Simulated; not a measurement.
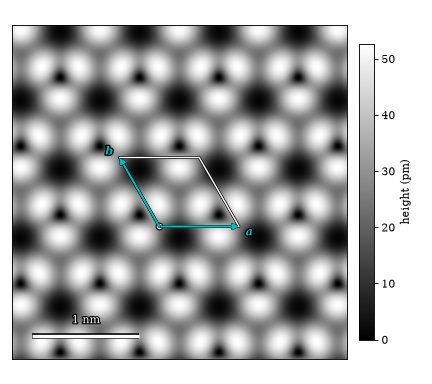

Constant-current image at a set point of 8.5 × 10⁻⁸ e/Å³ of monolayer PtSe2 with one Pt vacancy in a 2 × 2 cell, sample bias +0.50 V. The white outline is the surface cell of the coordinates below, with its origin (dot) on a lattice point and its vectors a and b marked.

Tersoff–Hamann simulation (s-wave tip); biases are sample biases. Bias windows are sharp sums over the levels of the k mesh.

Computed with DFT PBE+D3(BJ), scalar-relativistic, plane waves, PAW. Cutoff 420 eV, 9 × 9 k-points, Gaussian smearing 0.05 eV, dipole correction. The defects repeat every 7.4 Å and interact, so states at the Fermi level and the work function belong to this dense array. Collinear spin, net moment 2.5 μB a cell; the stability of this spin state wasn't checked. Spin–orbit coupling is left out; with Pt it can shift levels and gaps. The run couldn't confirm all of its levels under its output density. The run warns that the functional's potential is rough in the thin density of the vacuum, where the tip is; weak contrasts and barriers may feel it.

```xyz
11
Lattice="7.4153 0.0000 0.0000 -3.7077 6.4219 0.0000 0.0000 0.0000 20.6487" Properties=species:S:1:pos:R:3 pbc="T T T"
Se    1.8538    0.8710    8.9052
Se   -0.1726    4.3809    8.9052
Se    5.5615    1.0703    8.9840
Se    3.8803    4.3809    8.9052
Pt    0.0000    0.0000   10.3243
Pt   -1.8538    3.2110   10.3243
Pt    3.7076    0.0000   10.3243
Se   -0.1726    2.0409   11.7435
Se   -1.8538    5.3516   11.6648
Se    3.8803    2.0409   11.7435
Se    1.8538    5.5509   11.7435
```

The last single point, restarted from the relaxation's density, took 67 s on 4 threads of Intel(R) Xeon(R) 6975P-C (Granite Rapids), with other jobs on the host, peak memory 3.5 GiB.

### Assign the bright and dark features to the surface structure.

The brightest spots lie over the top Se atoms next to the vacancy; the darkest points are over the sites above the Se atoms 2.8 Å below the top plane away from the vacancy and the top Se atoms away from the vacancy. The corrugation is 53 pm at a mean tip height of 5.0 Å.
